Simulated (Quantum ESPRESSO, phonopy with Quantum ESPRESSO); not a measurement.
# Grüneisen parameters and expansion of CaF2 (Fm-3m), part 7 of 8

Aim: how the vibrations of CaF2 shift with volume, and the expansion that follows.

Experimental results on record:
- heat capacity C_P per formula unit 68.7 J/mol/K near room temperature (given in “High-Throughput Prediction of Finite-Temperature Properties using the Quasi-Harmonic Approximation”, 2016, arXiv:1603.06924)

Quantum ESPRESSO 7.5; DFT LDA, scalar-relativistic, plane waves, GBRV ultrasoft pseudopotentials.

So far. Step 13 (Self-consistent run, V/V0 0.985): The run ends at a pressure of 1.58 GPa. Step 14 (Born charges and dielectric tensor): The Born charges sum to zero within 0.0011 e; the rest is removed before use. Acoustic frequencies in this log differ from zero by the error of the sum rule, which ph.x does not impose.

## 16. Phonons, V/V0 0.985

This step: DFT LDA, scalar-relativistic, plane waves, GBRV ultrasoft pseudopotentials (phonopy with Quantum ESPRESSO 4.10.0 / 7.5).

Elapsed: 2.7 min, on 8 threads of Intel Xeon at 2.70GHz, shared host.

Phonopy, LO-TO term from ph.x's tensors. The phonon branches at the labelled points (cm⁻¹):

| point | branch 1 | branch 2 | branch 3 | branch 4 | branch 5 | branch 6 | branch 7 | branch 8 | branch 9 |
| --- | --- | --- | --- | --- | --- | --- | --- | --- | --- |
| Γ | 0 | 0 | 0 | 290 | 290 | 348 | 348 | 348 | 496 |
| X | 168 | 201 | 201 | 210 | 210 | 341 | 361 | 361 | 413 |
| U | 183 | 192 | 232 | 237 | 256 | 311 | 352 | 355 | 397 |
| jump to K | 183 | 192 | 232 | 237 | 256 | 311 | 352 | 355 | 397 |
| Γ | 0 | 0 | 0 | 290 | 290 | 348 | 348 | 348 | 496 |
| L | 147 | 147 | 288 | 302 | 302 | 314 | 314 | 357 | 358 |
| W | 188 | 199 | 218 | 262 | 262 | 311 | 311 | 384 | 384 |
| X | 168 | 201 | 201 | 210 | 210 | 341 | 361 | 361 | 413 |

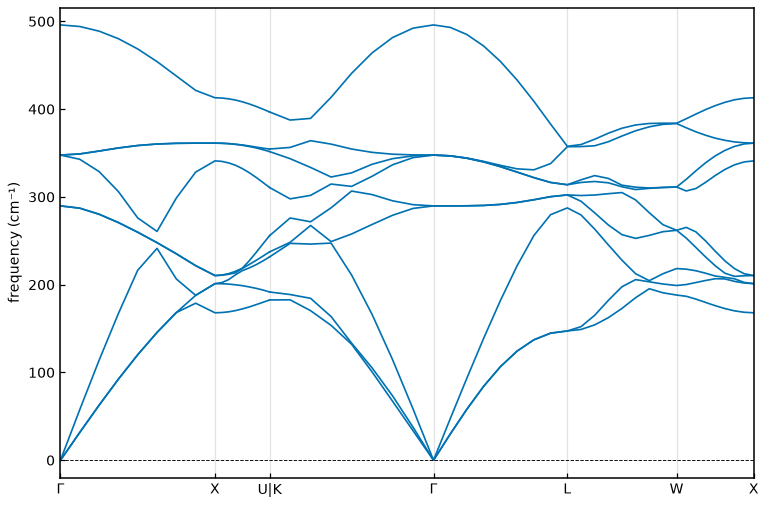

Phonon branches along the path.

No mode is imaginary beyond numerical noise along the path. The highest zone-centre mode (no LO–TO term) moved by +2.5 % for a volume change of -1.5 %.

The time given is that of the 2 pw.x runs on displaced cells behind this step.

## 17. Self-consistent run, V/V0 1.03

A tight ground state at this cell gives the energy of this member; its pressure is the stress at this cutoff, which can carry an offset from the finite basis.

This step: DFT LDA, scalar-relativistic, plane waves, GBRV ultrasoft pseudopotentials (Quantum ESPRESSO 7.5).

System of this step: CaF2. Symmetry: Fm-3m, No. 225, cubic system. The conventional cell has a = 5.379 Å, b = 5.379 Å, c = 5.379 Å, α = 90.00°, β = 90.00°, γ = 90.00°. Ca has 8 F at 2.33 Å nearest. F has 4 Ca at 2.33 Å nearest. Farther neighbours and most contacts between anions are not listed.

scf.in

```
&control
   calculation = 'scf'
   prefix = 'x'
   outdir = './tmp'
   pseudo_dir = './pseudo'
   tprnfor = .true.
   tstress = .true.
/
&system
   ibrav = 0
   nat = 3
   ntyp = 2
   ecutwfc = 45.0
   ecutrho = 270.0
   occupations = 'fixed'
   nbnd = 14
/
&electrons
   conv_thr = 1.0d-12
   mixing_beta = 0.7
   electron_maxstep = 100
/
ATOMIC_SPECIES
 Ca     40.0780  Ca.upf
 F      18.9984  F.upf
CELL_PARAMETERS angstrom
     0.000000000    2.689398702    2.689398702
     2.689398702    0.000000000    2.689398702
     2.689398702    2.689398702    0.000000000
ATOMIC_POSITIONS crystal
 Ca     0.000000000   0.000000000   0.000000000
 F      0.250000000   0.250000000   0.250000000
 F      0.750000000   0.750000000   0.750000000
K_POINTS automatic
 8 8 8 0 0 0
```

The run is started by

```bash
> OMP_NUM_THREADS=1 mpirun -n 8 pw.x -nk 8 -in scf.in > scf.out
```

What it wrote:

```text
[banner, memory and clock lines left out]
Program PWSCF v.7.5

     Message from routine setup:
     using ibrav=0 with symmetry is DISCOURAGED, use correct ibrav instead

     G-vector sticks info

     bravais-lattice index     =            0
     lattice parameter (alat)  =       7.1874  a.u.
     unit-cell volume          =     262.5380 (a.u.)^3
     number of atoms/cell      =            3
     number of atomic types    =            2
     number of electrons       =        24.00
[...]
atom    3 type  2   force =     0.00000000    0.00000000    0.00000000

     Total force =     0.000000     Total SCF correction =     0.000000

     Computing stress (Cartesian axis) and pressure

          total   stress  (Ry/bohr**3)                   (kbar)     P=      -28.16
[...]
-0.00000000  -0.00019140  -0.00000000           -0.00      -28.16       -0.00
  -0.00000000  -0.00000000  -0.00019140           -0.00       -0.00      -28.16

     XML data file, charge density, pseudopotentials, collected wavefunctions
[key lines of the parts left out:]
!    total energy              =    -172.59364116 Ry
convergence has been achieved in  12 iterations
```

Run time: 4.9 s. Hardware: 8 MPI ranks.

The run ends at a pressure of -2.82 GPa.

## 18. Born charges and dielectric tensor

In a polar crystal the Born charges and ε∞ give the long-range dipole term that a finite supercell misses. They are those of this k-mesh and were not tested on a denser one; where the gap is small they converge slowly, and the LO modes with them.

ph.in

```
phonons
&inputph
   prefix = 'x'
   outdir = './tmp'
   fildyn = 'x.dyn'
   tr2_ph = 1.0d-18
   epsil = .true.
/
0.000000000 0.000000000 0.000000000
```

scf.in is that of step 17.

The run is started by

```bash
> OMP_NUM_THREADS=1 mpirun -n 8 ph.x -nk 8 -in ph.in > ph.out
```

What it wrote:

```text
[banner, memory and clock lines left out]
Program PHONON v.7.5

     ./tmp/x.save/

     IMPORTANT: XC functional enforced from input :
     Exchange-correlation= PZ
                           (   1   1   0   0   0   0   0)
     Any further DFT definition will be discarded
     Please, verify this is what you really want

     G-vector sticks info

     Check: negative core charge=   -0.000002
     Reading collected, re-writing distributed wavefunctions in ./tmp/

     Number and degeneracy of irreps per q-point
       N         xq(1)         xq(2)         xq(3)   N irreps
[...]
freq (    1) =      -0.391805 [THz] =     -13.069204 [cm-1]
     freq (    2) =      -0.391805 [THz] =     -13.069204 [cm-1]
     freq (    3) =      -0.391805 [THz] =     -13.069204 [cm-1]
[...]
freq (    8) =       9.667570 [THz] =     322.475435 [cm-1]
     freq (    9) =       9.667570 [THz] =     322.475435 [cm-1]
 **************************************************************************

     Mode symmetry, O_h (m-3m)  point group:

     freq (   1-   3) =        -13.1  [cm-1]   --> T_1u G_15  G_4- I
     freq (   4-   6) =        257.3  [cm-1]   --> T_1u G_15  G_4- I
     freq (   7-   9) =        322.5  [cm-1]   --> T_2g G_25' G_5+ R
```

Wall time 59 s (8 MPI ranks); 7.8 min of CPU time.

The Born charges sum to zero within 0.0011 e; the rest is removed before use. Acoustic frequencies in this log differ from zero by the error of the sum rule, which ph.x does not impose.

## 19. Forces on a displaced cell

One atom (for the harmonic constants) or a pair of atoms (for the cubic ones) is moved by a few hundredths of an ångström; the forces on all atoms give a column of force constants. The threshold is tight because the forces are small.

System of this step: CaF2. The structure is orthorhombic, space group Imm2 (No. 44). Conventional cell: a = 7.607 Å, b = 10.758 Å, c = 7.607 Å, α = 90.00°, β = 90.00°, γ = 90.00°. Nearest to Ca lie 8 F at 2.31 to 2.35 Å. Ca has 8 F at 2.33 Å nearest. Nearest to Ca lie 8 F at 2.33 Å. F has 4 Ca at 2.31 to 2.33 Å nearest. Farther neighbours and most contacts between anions are not listed.

disp-00001.in

```
&control
   calculation = 'scf'
   prefix = 'x'
   outdir = './tmp'
   pseudo_dir = './pseudo'
   tprnfor = .true.
   disk_io = 'none'
/
&system
   ibrav = 0
   nat = 24
   ntyp = 2
   ecutwfc = 45.0
   ecutrho = 270.0
   occupations = 'fixed'
   nbnd = 98
/
&electrons
   conv_thr = 1.0d-11
   mixing_beta = 0.7
   electron_maxstep = 100
/
ATOMIC_SPECIES
 Ca     40.0780  Ca.upf
 F      18.9984  F.upf
CELL_PARAMETERS angstrom
     0.000000000    5.378797404    5.378797404
     5.378797404    0.000000000    5.378797404
     5.378797404    5.378797404    0.000000000
ATOMIC_POSITIONS crystal
 Ca     0.002629237   0.000000000   0.000000000
 Ca     0.500000000   0.000000000   0.000000000
 Ca     0.000000000   0.500000000   0.000000000
 Ca     0.500000000   0.500000000   0.000000000
 Ca     0.000000000   0.000000000   0.500000000
 Ca     0.500000000   0.000000000   0.500000000
 Ca     0.000000000   0.500000000   0.500000000
 Ca     0.500000000   0.500000000   0.500000000
 F      0.125000000   0.125000000   0.125000000
 F      0.625000000   0.125000000   0.125000000
 F      0.125000000   0.625000000   0.125000000
 F      0.625000000   0.625000000   0.125000000
 F      0.125000000   0.125000000   0.625000000
 F      0.625000000   0.125000000   0.625000000
 F      0.125000000   0.625000000   0.625000000
 F      0.625000000   0.625000000   0.625000000
 F      0.375000000   0.375000000   0.375000000
 F      0.875000000   0.375000000   0.375000000
 F      0.375000000   0.875000000   0.375000000
 F      0.875000000   0.875000000   0.375000000
 F      0.375000000   0.375000000   0.875000000
 F      0.875000000   0.375000000   0.875000000
 F      0.375000000   0.875000000   0.875000000
 F      0.875000000   0.875000000   0.875000000
K_POINTS automatic
 3 3 3 0 0 0
```

The run is started by

```bash
> OMP_NUM_THREADS=1 mpirun -n 4 pw.x -nk 4 -in disp-00001.in > disp-00001.out
```

What it wrote:

```text
[banner, memory and clock lines left out]
Program PWSCF v.7.5

     Message from routine setup:
     using ibrav=0 with symmetry is DISCOURAGED, use correct ibrav instead

     G-vector sticks info

     bravais-lattice index     =            0
     lattice parameter (alat)  =      14.3747  a.u.
     unit-cell volume          =    2100.3040 (a.u.)^3
     number of atoms/cell      =           24
     number of atomic types    =            2
     number of electrons       =       192.00
[...]
atom    1 type  1   force =     0.00000000   -0.00446034   -0.00446034
     atom    2 type  1   force =     0.00000000    0.00158736    0.00158736
     atom    3 type  1   force =     0.00085845   -0.00056613    0.00072871
[...]
atom   23 type  2   force =    -0.00018417    0.00053425    0.00053425
     atom   24 type  2   force =     0.00009581    0.00044210    0.00044210

     Total force =     0.007389     Total SCF correction =     0.000002
     Message from routine punch:
     Nothing written, as per user request (disk_io='none')
[key lines of the parts left out:]
!    total energy              =   -1380.74903319 Ry
convergence has been achieved in  14 iterations
```

The job ended after 1.8 min (4 MPI ranks).

## 20. Lattice dynamics at this volume, V/V0 1.03

This step: DFT LDA, scalar-relativistic, plane waves, GBRV ultrasoft pseudopotentials (phonopy with Quantum ESPRESSO 4.10.0 / 7.5).

Wall time 2.7 min (8 threads); 18 min of CPU time.

No mode is imaginary beyond numerical noise along the path. The highest zone-centre mode (no LO–TO term) moved by -4.8 % for a volume change of +3.0 %.

The time given is that of the 2 pw.x runs on displaced cells behind this step.

## 21. Ground state at this cell, V/V0 0.97

A tight ground state at this cell gives the energy of this member; its pressure is the stress at this cutoff, which can carry an offset from the finite basis.

This step: DFT LDA, scalar-relativistic, plane waves, GBRV ultrasoft pseudopotentials (Quantum ESPRESSO 7.5).

System of this step: CaF2. It takes space group Fm-3m (No. 225, cubic). Conventional cell: a = 5.272 Å, b = 5.272 Å, c = 5.272 Å, α = 90.00°, β = 90.00°, γ = 90.00°. Ca has 8 F at 2.28 Å nearest. F has 4 Ca at 2.28 Å nearest. Farther neighbours and most contacts between anions are not listed.

scf.in: that of step 18 with these lines changed.

```diff
@@ -26,5 +26,5 @@
 CELL_PARAMETERS angstrom
-     0.000000000    2.689398702    2.689398702
-     2.689398702    0.000000000    2.689398702
-     2.689398702    2.689398702    0.000000000
+     0.000000000    2.636129214    2.636129214
+     2.636129214    0.000000000    2.636129214
+     2.636129214    2.636129214    0.000000000
 ATOMIC_POSITIONS crystal
```

The run is started by

```bash
> OMP_NUM_THREADS=1 mpirun -n 8 pw.x -nk 8 -in scf.in > scf.out
```

What it wrote:

```text
[banner, memory and clock lines left out]
Program PWSCF v.7.5

     Message from routine setup:
     using ibrav=0 with symmetry is DISCOURAGED, use correct ibrav instead

     G-vector sticks info

     bravais-lattice index     =            0
     lattice parameter (alat)  =       7.0450  a.u.
     unit-cell volume          =     247.2445 (a.u.)^3
     number of atoms/cell      =            3
     number of atomic types    =            2
     number of electrons       =        24.00
[...]
atom    3 type  2   force =    -0.00000000    0.00000000   -0.00000000

     Total force =     0.000000     Total SCF correction =     0.000000

     Computing stress (Cartesian axis) and pressure

          total   stress  (Ry/bohr**3)                   (kbar)     P=       33.08
[...]
0.00000000   0.00022484  -0.00000000            0.00       33.08       -0.00
  -0.00000000  -0.00000000   0.00022484           -0.00       -0.00       33.08

     XML data file, charge density, pseudopotentials, collected wavefunctions
[key lines of the parts left out:]
!    total energy              =    -172.59350610 Ry
convergence has been achieved in  12 iterations
```

It took 3.7 s on 8 MPI ranks.

The run ends at a pressure of 3.31 GPa.

## 22. Born charges and dielectric tensor

In a polar crystal the Born charges and ε∞ give the long-range dipole term that a finite supercell misses. They are those of this k-mesh and were not tested on a denser one; where the gap is small they converge slowly, and the LO modes with them.

ph.in is that of step 18.

scf.in is that of step 21.

The run is started by

```bash
> OMP_NUM_THREADS=1 mpirun -n 8 ph.x -nk 8 -in ph.in > ph.out
```

What it wrote:

```text
[banner, memory and clock lines left out]
Program PHONON v.7.5

     ./tmp/x.save/

     IMPORTANT: XC functional enforced from input :
     Exchange-correlation= PZ
                           (   1   1   0   0   0   0   0)
     Any further DFT definition will be discarded
     Please, verify this is what you really want

     G-vector sticks info

     Check: negative core charge=   -0.000002
     Reading collected, re-writing distributed wavefunctions in ./tmp/

     Number and degeneracy of irreps per q-point
       N         xq(1)         xq(2)         xq(3)   N irreps
[...]
freq (    1) =      -0.377306 [THz] =     -12.585587 [cm-1]
     freq (    2) =      -0.377306 [THz] =     -12.585587 [cm-1]
     freq (    3) =      -0.377306 [THz] =     -12.585587 [cm-1]
[...]
freq (    8) =      10.676127 [THz] =     356.117260 [cm-1]
     freq (    9) =      10.676127 [THz] =     356.117260 [cm-1]
 **************************************************************************

     Mode symmetry, O_h (m-3m)  point group:

     freq (   1-   3) =        -12.6  [cm-1]   --> T_1u G_15  G_4- I
     freq (   4-   6) =        300.4  [cm-1]   --> T_1u G_15  G_4- I
     freq (   7-   9) =        356.1  [cm-1]   --> T_2g G_25' G_5+ R
```

The job ended after 41 s (8 MPI ranks; 5.4 min of CPU time).

The Born charges sum to zero within 0.0011 e; the rest is removed before use. Acoustic frequencies in this log differ from zero by the error of the sum rule, which ph.x does not impose.

## 23. A displaced supercell

One atom (for the harmonic constants) or a pair of atoms (for the cubic ones) is moved by a few hundredths of an ångström; the forces on all atoms give a column of force constants. The threshold is tight because the forces are small.

System of this step: CaF2. Symmetry: Imm2, No. 44, orthorhombic system. Conventional cell: a = 7.456 Å, b = 10.545 Å, c = 7.456 Å, α = 90.00°, β = 90.00°, γ = 90.00°. Nearest to Ca lie 8 F at 2.27 to 2.30 Å. Ca has 8 F at 2.28 Å nearest. Nearest to Ca lie 8 F at 2.28 Å. Nearest to F lie 4 Ca at 2.27 to 2.28 Å. Farther neighbours and most contacts between anions are not listed.

disp-00001.in: that of step 19 with these lines changed.

```diff
@@ -26,7 +26,7 @@
 CELL_PARAMETERS angstrom
-     0.000000000    5.378797404    5.378797404
-     5.378797404    0.000000000    5.378797404
-     5.378797404    5.378797404    0.000000000
+     0.000000000    5.272258429    5.272258429
+     5.272258429    0.000000000    5.272258429
+     5.272258429    5.272258429    0.000000000
 ATOMIC_POSITIONS crystal
- Ca     0.002629237   0.000000000   0.000000000
+ Ca     0.002682368   0.000000000   0.000000000
  Ca     0.500000000   0.000000000   0.000000000
```

The run is started by

```bash
> OMP_NUM_THREADS=1 mpirun -n 4 pw.x -nk 4 -in disp-00001.in > disp-00001.out
```

What it wrote:

```text
[banner, memory and clock lines left out]
Program PWSCF v.7.5

     Message from routine setup:
     using ibrav=0 with symmetry is DISCOURAGED, use correct ibrav instead

     G-vector sticks info

     bravais-lattice index     =            0
     lattice parameter (alat)  =      14.0900  a.u.
     unit-cell volume          =    1977.9562 (a.u.)^3
     number of atoms/cell      =           24
     number of atomic types    =            2
     number of electrons       =       192.00
[...]
atom    1 type  1   force =     0.00000000   -0.00555303   -0.00555303
     atom    2 type  1   force =     0.00000000    0.00169712    0.00169712
     atom    3 type  1   force =     0.00091968   -0.00059505    0.00077718
[...]
atom   23 type  2   force =    -0.00048523    0.00080986    0.00080986
     atom   24 type  2   force =     0.00037373    0.00069934    0.00069934

     Total force =     0.009017     Total SCF correction =     0.000000
     Message from routine punch:
     Nothing written, as per user request (disk_io='none')
[key lines of the parts left out:]
!    total energy              =   -1380.74792174 Ry
convergence has been achieved in  14 iterations
```

The job ended after 99 s (4 MPI ranks; 6.6 min of CPU time).

## 24. Lattice dynamics at this volume, V/V0 0.97

This step: DFT LDA, scalar-relativistic, plane waves, GBRV ultrasoft pseudopotentials (phonopy with Quantum ESPRESSO 4.10.0 / 7.5).

Run time: 2.4 min. Hardware: 8 threads.

No mode is imaginary beyond numerical noise along the path. The highest zone-centre mode (no LO–TO term) moved by +5.1 % for a volume change of -3.0 %.

The time given is that of the 2 pw.x runs on displaced cells behind this step.

## 25. Ground state at this cell, V/V0 1.05

A tight ground state at this cell gives the energy of this member; its pressure is the stress at this cutoff, which can carry an offset from the finite basis.

This step: DFT LDA, scalar-relativistic, plane waves, GBRV ultrasoft pseudopotentials (Quantum ESPRESSO 7.5).

System of this step: CaF2. It takes space group Fm-3m (No. 225, cubic). Conventional cell: a = 5.413 Å, b = 5.413 Å, c = 5.413 Å, α = 90.00°, β = 90.00°, γ = 90.00°. Ca has 8 F at 2.34 Å nearest. F has 4 Ca at 2.34 Å nearest. Farther neighbours and most contacts between anions are not listed.

scf.in: that of step 22 with these lines changed.

```diff
@@ -26,5 +26,5 @@
 CELL_PARAMETERS angstrom
-     0.000000000    2.636129214    2.636129214
-     2.636129214    0.000000000    2.636129214
-     2.636129214    2.636129214    0.000000000
+     0.000000000    2.706694346    2.706694346
+     2.706694346    0.000000000    2.706694346
+     2.706694346    2.706694346    0.000000000
 ATOMIC_POSITIONS crystal
```

The run is started by

```bash
> OMP_NUM_THREADS=1 mpirun -n 8 pw.x -nk 8 -in scf.in > scf.out
```

What it wrote:

```text
[banner, memory and clock lines left out]
Program PWSCF v.7.5

     Message from routine setup:
     using ibrav=0 with symmetry is DISCOURAGED, use correct ibrav instead

     G-vector sticks info

     bravais-lattice index     =            0
     lattice parameter (alat)  =       7.2336  a.u.
     unit-cell volume          =     267.6358 (a.u.)^3
     number of atoms/cell      =            3
     number of atomic types    =            2
     number of electrons       =        24.00
[...]
atom    3 type  2   force =     0.00000000    0.00000000   -0.00000000

     Total force =     0.000000     Total SCF correction =     0.000000

     Computing stress (Cartesian axis) and pressure

          total   stress  (Ry/bohr**3)                   (kbar)     P=      -44.43
[...]
-0.00000000  -0.00030205  -0.00000000           -0.00      -44.43       -0.00
  -0.00000000  -0.00000000  -0.00030205           -0.00       -0.00      -44.43

     XML data file, charge density, pseudopotentials, collected wavefunctions
[key lines of the parts left out:]
!    total energy              =    -172.59239887 Ry
convergence has been achieved in  12 iterations
```

Wall time 4.7 s (8 MPI ranks).

The run ends at a pressure of -4.44 GPa.

[end of part 7 of 8]

[Logs are printed without paths, hosts, clocks, repeated set-up lines and the standing remarks that a program may print on its own settings, such as how far it seeks lower states.]

[Hosts, paths, dates, database ids (printed as entryN), source tags and the programs' standing remarks are cut or masked in the printed files.]

[A step with changed settings may run another functional than the one named; its input shows which.]

[Of the runs on displaced cells, only some may be shown.]
